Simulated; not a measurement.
**TiBi2O4F2: single-point calculation**

The run: single-point calculation of TiBi2O4F2 (9 atoms in the cell). Method and program: DFT PBE+U, scalar-relativistic, plane waves, PAW, Ueff = 4 eV on Ti d, no spin polarisation.

The structure derives from a Materials Project entry. Figures and captions count atoms from 1; the log counts them from 0 in places.

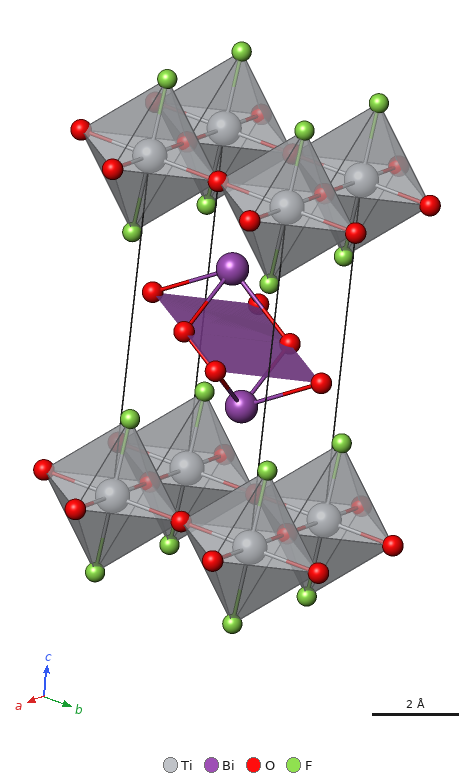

Figure 1. The structure as given in the input (polyhedral view of the cell of the calculation, seen slightly off an axis; polyhedra are completed across the faces of the cell). An atom can appear more than once, as a periodic image.

**Input file**
```yaml
crystal:
  lattice:
    - [0.0, -3.737115899, 0.0]
    - [3.737115899, 0.0, 0.0]
    - [-1.8685579495, 1.8685579495, 7.5552566327]
  atoms:
    - { symbol: Ti, position: [0.0, 0.0, 0.0] }
    - { symbol: Bi, position: [0.668381, 0.668381, 0.336762] }
    - { symbol: Bi, position: [0.331619, 0.331619, 0.663238] }
    - { symbol: O, position: [0.75, 0.25, 0.5] }
    - { symbol: O, position: [0.25, 0.75, 0.5] }
    - { symbol: O, position: [0.0, 0.5, 0.0] }
    - { symbol: O, position: [0.5, 0.0, 0.0] }
    - { symbol: F, position: [0.872695, 0.872695, 0.74539] }
    - { symbol: F, position: [0.127305, 0.127305, 0.25461] }
basis:
  ecutwfc: 420
  fft_grid_basis: typed
kpoints:
  mp_grid: { grid: [8, 8, 8] }
hamiltonian:
  xc: pbe
  hubbard: { sites: [{ species: Ti, l: d, u_eff: 4.0 }] }
  pseudopotentials: { kind: paw }
scf:
  occupations: { method: gaussian, width: 0.05 }
output:
  forces: true
  stress: true
  eigenvalues: true
  bader: true
  write_density: true
  volumetric_format: npy
  elf: true
```

Launch command:
```bash
dft run input.yaml --threads 2 --pin off --max-ram 4096MiB --backend cpu --events-out ev --progress --plain --runs-dir out
```

**What the program printed**
```
Ti: projections on atomic orbitals take those of the free atom [Ne] 3s2 3p6 3d2 4s2, of charge +0.00 (hamiltonian.pseudopotentials.projection_atoms); the dataset's partial waves leave at most 4.1e-7 of an orbital's norm unspanned inside its sphere
Bi: projections on atomic orbitals take those of the free atom [Xe 4f14] 5d10 6s2 6p3, of charge +0.00 (hamiltonian.pseudopotentials.projection_atoms); the dataset's partial waves leave at most 4.7e-5 of an orbital's norm unspanned inside its sphere
O: projections on atomic orbitals take those of the free atom [He] 2s2 2p4, of charge +0.00 (hamiltonian.pseudopotentials.projection_atoms); the dataset's partial waves leave at most 1.9e-8 of an orbital's norm unspanned inside its sphere
F: projections on atomic orbitals take those of the free atom [He] 2s2 2p5, of charge +0.00 (hamiltonian.pseudopotentials.projection_atoms); the dataset's partial waves leave at most 1.6e-8 of an orbital's norm unspanned inside its sphere
Engine: dft, aarch64-unknown-linux-gnu
Pseudopotentials: kind: paw
Pseudopotential: Ti, paw, valence charge 12, recommended cutoff 420 eV (normal), Ti.paw
Pseudopotential: Bi, paw, valence charge 15, recommended cutoff 420 eV (normal), Bi.paw
Pseudopotential: O, paw, valence charge 6, recommended cutoff 420 eV (normal), O.paw
Pseudopotential: F, paw, valence charge 7, recommended cutoff 420 eV (normal), F.paw
Functional definition: PBE
  parameter kappa = 0.804
  parameter beta = 0.06672455060314922
  exchange = pbe_x(kappa = kappa, mu = beta*pi^2/3)
  correlation = pbe_c(beta = beta)
Crystal: 9 atoms, lattice volume = 105.517 Å³
Basis set: ecut = 420 eV, 2045 PW (Γ), exchange–correlation on 50×50×108 points (8 copies of the dense FFT grid, shifted against one another)
Bands: 49, of which v1, the nominal top of the filled ones, is band 40 counted from 1 (39 counted from 0)
Symmetry: 16 space group operations
Space group: I4/mmm (ITA 139), of the structure as read, at distance tolerance 4.7e-5 Å
k-points: 59 of 512
Non-local potential: Ti, projectors of the file, l = 0: 3, l = 1: 2, l = 2: 3, l = 3: 1
Non-local potential: Bi, projectors of the file, l = 0: 2, l = 1: 2, l = 2: 2, l = 3: 2
Non-local potential: O, projectors of the file, l = 0: 2, l = 1: 2, l = 2: 1
Non-local potential: F, projectors of the file, l = 0: 2, l = 1: 2, l = 2: 1
PAW form: soft (Blöchl's): semilocal exchange-correlation on the pseudo side does not see the compensation charge
PAW one-centre angular grid: Ti, 590 points (default); XC on 64 Gauss nodes
PAW one-centre angular grid: Bi, 590 points (default); XC on 64 Gauss nodes
PAW one-centre angular grid: O, 110 points (default); XC on 64 Gauss nodes
PAW one-centre angular grid: F, 110 points (default); XC on 64 Gauss nodes
Initial density: superposition of atomic densities (chi_scale 0.1, normalization cell, long waves of neutral atoms under a Hubbard term (reshape's long-wave potential 0.04 eV rms, cloud 2.26 Å wide))
Initial wavefunctions: pseudopotential atomic-orbital guess
Functional: x = pbe(κ = 0.804, μ = 0.2195149727645171), c = pbe(β = 0.06672455060314922)
SCF iter   1: F=—  HF=-31186.968046 eV  |F-HF|=—  |Δ(HF+E_count)|=         —  Δρ=1.80e-1  dr2=3.92e1  ethr=3.10e-3  ⟨swp⟩=6.0  Hψ=11855  notcnv=0
preconditioner: auto → Resta (q_TF=auto, 2.605 Å⁻¹)  ε∞=4.6  [insulator: Δε(μ)=0.698 eV  Ē_g=16.129 eV  σ=0.050 eV  W_gap=1.00  n_scr=34 (ndim 8)  ℏωp=30.7 eV  f_vac=0.000  D(μ)=0.00/eV (n_scr^D=0)  ε∞_Penn≈4.6]
SCF iter   2: F=—  HF=-31180.010106 eV  |F-HF|=—  |Δ(HF+E_count)|=    6.96e0  Δρ=9.04e-2  dr2=4.52e0  ethr=3.10e-3  ⟨swp⟩=4.0  Hψ=7314  notcnv=0  defer=238
SCF iter   3: F=—  HF=-31179.043689 eV  |F-HF|=—  |Δ(HF+E_count)|=   9.66e-1  Δρ=3.09e-2  dr2=9.44e-1  ethr=3.10e-3  ⟨swp⟩=2.0  Hψ=5745  notcnv=0  defer=238
SCF iter   4: F=—  HF=-31178.871031 eV  |F-HF|=—  |Δ(HF+E_count)|=   1.73e-1  Δρ=9.38e-3  dr2=1.56e-1  ethr=1.18e-3  ⟨swp⟩=2.8  Hψ=5909  notcnv=0  defer=234
SCF iter   5: F=—  HF=-31178.840920 eV  |F-HF|=—  |Δ(HF+E_count)|=   3.01e-2  Δρ=4.81e-3  dr2=2.90e-2  ethr=1.95e-4  ⟨swp⟩=3.1  Hψ=4163  notcnv=0  defer=234
SCF iter   6: F=—  HF=-31178.835198 eV  |F-HF|=—  |Δ(HF+E_count)|=   5.72e-3  Δρ=1.71e-3  dr2=3.45e-3  ethr=3.63e-5  ⟨swp⟩=2.6  Hψ=4729  notcnv=0  defer=211
SCF iter   7: F=—  HF=-31178.835107 eV  |F-HF|=—  |Δ(HF+E_count)|=   9.06e-5  Δρ=5.69e-4  dr2=2.52e-4  ethr=4.31e-6  ⟨swp⟩=2.0  Hψ=3730  notcnv=0  defer=211
SCF iter   8: F=—  HF=-31178.835151 eV  |F-HF|=—  |Δ(HF+E_count)|=   4.36e-5  Δρ=3.15e-4  dr2=1.02e-4  ethr=3.15e-7  ⟨swp⟩=2.0  Hψ=4981  notcnv=0  defer=211
SCF iter   9: F=—  HF=-31178.835143 eV  |F-HF|=—  |Δ(HF+E_count)|=   8.09e-6  Δρ=1.16e-4  dr2=1.34e-5  ethr=1.28e-7  ⟨swp⟩=2.0  Hψ=4981  notcnv=0  defer=211
SCF iter  10: F=—  HF=-31178.835160 eV  |F-HF|=—  |Δ(HF+E_count)|=   1.73e-5  Δρ=3.18e-5  dr2=1.16e-6  ethr=1.68e-8  ⟨swp⟩=2.0  Hψ=4018  notcnv=0  defer=211
SCF iter  11: F=-31178.835161 eV  HF=-31178.835161 eV  |F-HF|=2.48e-8  |Δ(HF+E_count)|=   5.75e-7  Δρ=6.92e-6  dr2=4.07e-8  ethr=1.25e-10  ⟨swp⟩=11.1  Hψ=16274  notcnv=0
SCF 1 converged in 11 iterations: F = -31178.835161 eV  dr2 = 4.07e-8
  greatest PAW one-centre occupation: 0.999 electrons in one spin orbital (limit 2), on the Ti atom at site 0 (counted from 0), in its partial waves of l = 0
```

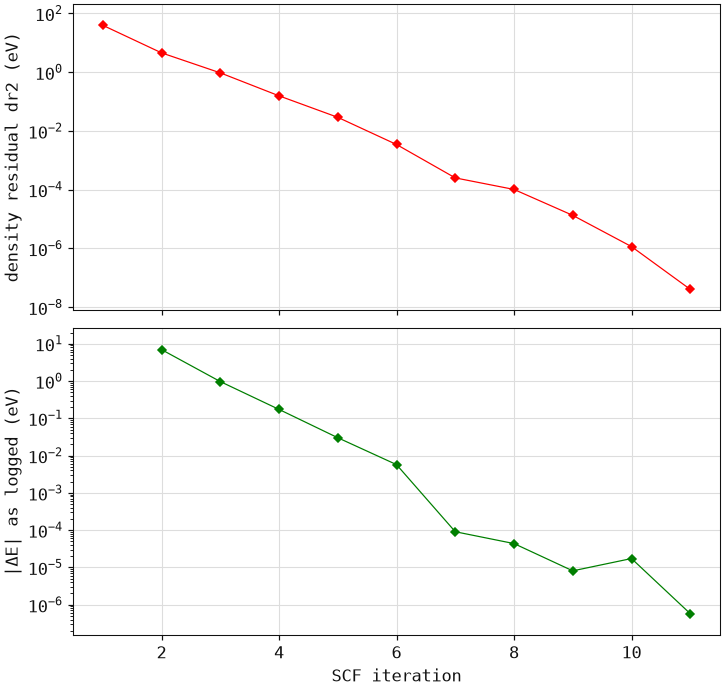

Figure 2. Convergence of the self-consistent field: density residual dr2 and size of the energy change against the SCF iteration. The residual falls at every step.

```
SCF converged after 11 iterations
Free energy (F): -31178.835161 eV
Harris-Foulkes:  -31178.835161 eV  (|F-HF|=2.48e-8)
Internal energy: -31178.835161 eV  (E = F + TS)
E sigma→0 (E₀):  -31178.835161 eV
Fermi energy:    13.413536 eV
--- Per-component energies (eV) ---
  E_band       = -235.042144
  E_kinetic    = 2005.668384
  E_local      = -5469.013123  (includes V_loc(G=0)·N_el)
  E_nonlocal   = 1471.489643
  E_hartree    = 1886.696914
  E_xc         = -863.617785
  E_vxc        = -1002.958015  (∫ρ·V_xc dr)
  E_hubbard    = 3.315653  (on-site DFT+U / exact-exchange correction)
  E_vhub       = 2.291381  (the Hubbard potential's part of the band-sum identity)
  E_paw        = -23405.726200  (= ΣΔE_a)
  E_vpaw       = -1015.932727  (= ΣTr[D̂ρ^β])
  E_aug_tail   = 0.013231  (compensation charges beyond the density's cutoff)
  E_ewald      = -6807.661878
  E_smearing   = -0.000000  (= −TS)
  E_closure    = -0.000000  (closes the sum)
  Σ components = -31178.835161   (vs F -31178.835161, Δ=0.00e0)
--- Forces (eV/Å), atoms counted from 1 ---
  atom   1  Ti    -0.00000000     0.00000000     0.00000000
  atom   2  Bi     0.00000000     0.00000000    -1.63268042
  atom   3  Bi     0.00000000     0.00000000     1.63268042
  atom   4  O      0.00000000     0.00000000    -0.00000000
  atom   5  O      0.00000000     0.00000000    -0.00000000
  atom   6  O     -0.00000000    -0.00000000     0.00000000
  atom   7  O      0.00000000     0.00000000     0.00000000
  atom   8  F      0.00000000     0.00000000    -0.92465927
  atom   9  F      0.00000000     0.00000000     0.92465927
  max |Σ_I F_I| component: 2.22e-16 eV/Å
--- Stress (GPa, compression-positive) ---
       22.793594       0.000000       0.000000
        0.000000      22.793594       0.000000
        0.000000       0.000000      18.500789
  P = ⅓ Tr σ = 21.3627 GPa (213.627 kbar)
--- Band table (eV; the first three rows and the last of 59) ---
  k-point 0: bands = ["-45.4561", "-22.0362", "-21.6124", "-21.6124", "-12.0771", "-11.7639", "-11.4161", "-11.0931", "-11.0458", "-11.0458", "-10.9846", "-10.9479", "-10.9390", "-10.9390", "-10.9089", "-10.8596", "-8.4433", "-5.3390", "-5.1627", "-4.3210", "0.8628", "4.1211", "5.0976", "5.0976", "5.8992", "6.3400", "6.4380", "6.4380", "7.3978", "7.3978", "8.7281", "9.0938", "9.0938", "9.1645", "9.9176", "9.9176", "10.8047", "11.0242", "11.8190", "11.8190", "14.3025", "14.6212", "15.0097", "15.0097", "15.2988", "16.7689", "16.9376", "16.9376", "17.1189"]
  k-point 1: bands = ["-45.4561", "-22.0362", "-21.6124", "-21.6124", "-12.0723", "-11.7676", "-11.4162", "-11.0931", "-11.0458", "-11.0458", "-10.9845", "-10.9479", "-10.9390", "-10.9390", "-10.9086", "-10.8638", "-8.4402", "-5.3390", "-5.1633", "-4.3210", "0.8743", "4.0853", "5.1000", "5.1000", "5.8630", "6.3824", "6.4275", "6.4275", "7.4067", "7.4067", "8.7256", "9.0968", "9.0968", "9.2535", "9.9143", "9.9143", "10.8087", "10.9559", "11.8199", "11.8199", "14.3047", "14.6212", "15.0073", "15.0073", "15.2453", "16.7688", "16.9170", "16.9170", "17.1603"]
  k-point 2: bands = ["-45.4560", "-22.0363", "-21.6124", "-21.6124", "-12.0599", "-11.7769", "-11.4162", "-11.0930", "-11.0459", "-11.0459", "-10.9846", "-10.9479", "-10.9389", "-10.9389", "-10.9076", "-10.8739", "-8.4325", "-5.3391", "-5.1647", "-4.3210", "0.9028", "4.0006", "5.1058", "5.1058", "5.7898", "6.4026", "6.4026", "6.4720", "7.4280", "7.4280", "8.7206", "9.1043", "9.1043", "9.4943", "9.9063", "9.9063", "10.7697", "10.8187", "11.8223", "11.8223", "14.2547", "14.6212", "15.0013", "15.0013", "15.1938", "16.7686", "16.8701", "16.8701", "17.2284"]
  k-point 58: bands = ["-45.4514", "-22.0260", "-21.7070", "-21.7070", "-12.0726", "-11.8329", "-11.3772", "-11.3772", "-10.9663", "-10.9663", "-10.9397", "-10.9397", "-10.9189", "-10.9186", "-10.7889", "-10.7215", "-6.3561", "-6.3561", "-3.7866", "-3.7866", "0.5834", "0.5934", "4.7224", "4.7224", "5.6598", "5.9723", "5.9723", "6.2489", "7.2898", "7.3468", "7.3533", "8.2245", "8.2245", "8.2330", "9.2569", "9.8912", "9.8913", "10.1100", "10.1100", "12.7481", "15.3271", "15.3271", "16.6559", "16.6559", "17.0141", "17.6403", "17.8030", "17.8030", "18.1784"]
Occupation matrices written to [file]
--- Bader charges: 9 sites ---
  site symbol  charge [e]  shift [e]
     0     Ti      2.4070     0.0065
     1     Bi      1.9840     0.0003
     2     Bi      1.9840     0.0003
     3      O     -1.1762     0.0003
     4      O     -1.1762     0.0003
     5      O     -1.2160     0.0027
     6      O     -1.2160     0.0027
     7      F     -0.7953     0.0005
     8      F     -0.7953     0.0005
  estimated error of the sums over rays = 6.6e-4 e
```

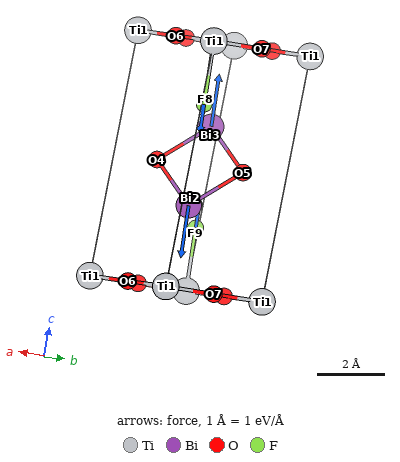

Figure 3. Forces on the atoms as blue arrows (ball-and-stick view of the cell of the calculation, seen at an oblique angle; atoms are numbered from 1 in the order of the input). The largest act on Bi2, Bi3 (1.63 eV/Å); F8, F9 (0.92 eV/Å). The geometry is not a stationary point of this energy.

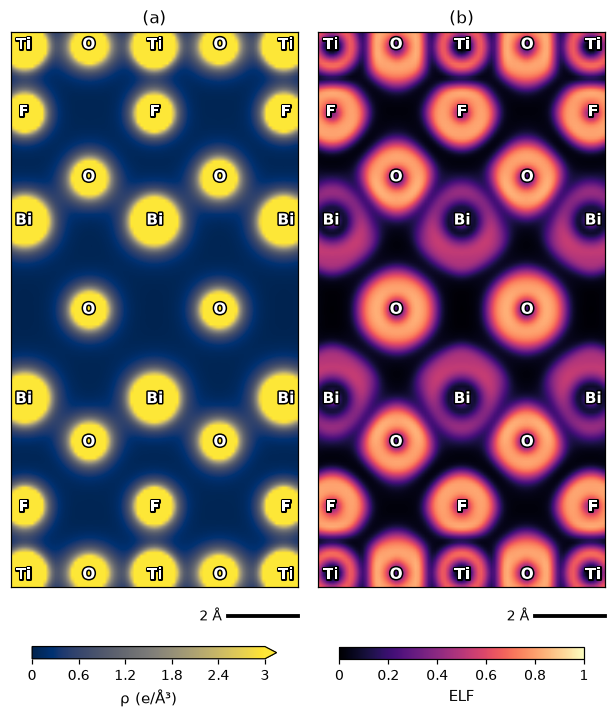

Figure 4. (a) valence electron density; (b) ELF on the (100) plane of the conventional cell. Ti–O (1.87 Å): ρ is about 0.88 e/Å³ halfway; the ELF is about 0.25 at the midpoint. Ti–F (1.92 Å): ρ at the midpoint is about 0.66 e/Å³; the ELF peaks at about 0.80 in the valence shell of F, 0.6 Å from its nucleus, and drops to about 0.15 between the two atoms. Bi–O (2.24 Å): ρ at the midpoint is about 0.56 e/Å³; the ELF peaks at about 0.85 in the valence shell of O, 0.6 Å from its nucleus, and drops to about 0.20 between the two atoms. Away from the nuclei the density in this plane falls to 0.03 e/Å³ at its lowest. The strong features right at Ti and Bi lie inside the PAW spheres (semicore, d or f shells) and say nothing about bonding. In a PAW calculation such maps are meaningful between the atoms, not at the nuclei.

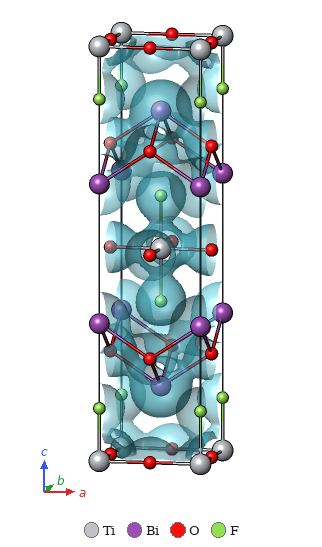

Figure 5. Isosurface of the valence electron density at 0.4 e/Å³ (cyan), seen slightly off an axis. Sticks mark near contacts. The outline is the cell set on symmetry axes. At this value the density is joined into sheets; it holds about 85 % of the electrons treated as valence (semicore included). On the grid the lowest density along these lines, outside the cores, is 0.88 e/Å³ (Ti–O, 1.87 Å), 0.66 e/Å³ (Ti–F, 1.92 Å) and 0.55 e/Å³ (Bi–O, 2.24 Å).

**Results in brief**

```tsv
quantity	value
outcome	converged
space group (tolerance 0.01 Å)	I4/mmm (139)
electrons treated	80
free energy	−31178.8352 eV
Fermi energy	13.414 eV
gap on the k-point mesh	1.33 eV
pressure	21.36 GPa
largest force (length of the vector)	1.633 eV/Å
hardware	2 threads of Arm Neoverse N1, 98 GiB of memory available, shared host
wall time	80 s (CPU time 2.6 min)
peak memory	0.72 GiB
```

**Remarks**

Spin–orbit coupling is left out, which matters for Bi. The cell is under a pressure of 21 GPa at this level, so it is not at its equilibrium volume.
